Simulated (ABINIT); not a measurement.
Two runs on GaP (F-43m).

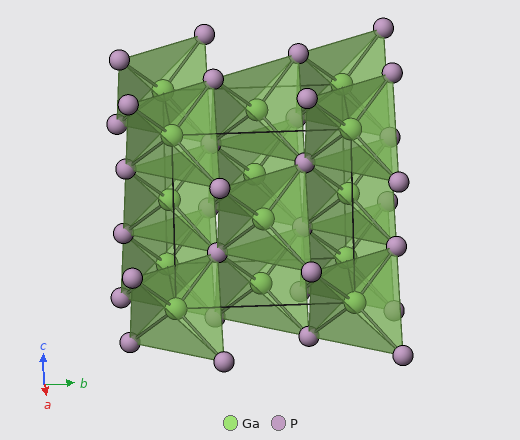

The structure (gallium green, phosphorus pink). Some periodic images of atoms are drawn too.

```xyz
2
Lattice="0.0000 2.7252 2.7252 2.7252 0.0000 2.7252 2.7252 2.7252 0.0000" Properties=species:S:1:pos:R:3 pbc="T T T"
Ga    0.0000    0.0000    0.0000
P     1.3626    1.3626    1.3626
```

The cell and positions come from the Crystallography Open Database and are kept as given unless a step says otherwise.

The first (ABINIT, G0W0 on LDA, norm-conserving files, 4×4×4 mesh, 51 bands, screening to 122.5 eV, Godby-Needs plasmon pole) moved the gap on the mesh from 1.50 eV to 2.24 eV.

Question: What gap does the second give (ABINIT, one-shot SEX on LDA, norm-conserving files, 4×4×4 mesh, 51 bands, screening to 122.5 eV, static)?

1.62 eV, that is −0.62 eV from the first. Screened exchange alone lacks the Coulomb hole, so its gap is no guide.

In the one-shot SEX run levels were corrected at 2 k points alone, so a gap called «on the mesh» is the least over those, and an edge elsewhere would be missed.

The 4×4×4 mesh is coarse for this cell, which bears on the long-range parts of exchange and screening.

Wall times in the study that this comes from, which may hold more runs than are used here (ABINIT, LDA, GaP, 2 atoms, k-mesh 4×4×4, cutoff 36 Ha), all on 1 thread of Arm Neoverse V1, shared host:

| run | bands | screening cutoff | frequencies | wall time |
| --- | --- | --- | --- | --- |
| states at fixed density | 55 | – | – | 29 s |
| screening | 51 | 4.5 Ha | plasmon pole | 25 s |
| G0W0 self-energy | 51 | 4.5 Ha | plasmon pole | 9.6 s |
| one-shot SEX self-energy | 51 | 4.5 Ha | – | 3.4 s |

Each time is that of one step. Some steps read the files of earlier runs, which need not all be listed here.

[Paths, hosts, dates, memory and timing lines, banners, echoed tables and standing remarks are left out of the program output.]

[Logs are printed without paths, hosts, clocks, repeated set-up lines and the standing remarks that a program may print on its own settings, such as how far it seeks lower states.]

[Runs of the session that timed out or met a known fault of the program may be left out.]

[Hosts, paths, dates, database ids (printed as entryN), source tags and the programs' standing remarks are cut or masked in the printed files.]

[G0W0 gaps are taken among the corrected bands and points alone; a level outside them can change the order at an edge.]

[Where the unnamed code stands beside ABINIT at settings called matched, ABINIT's density can come from a denser mesh and the files from another edition; pairs whose starting gaps differed by over 0.03 eV were left out, so agreement reads better than it is.]
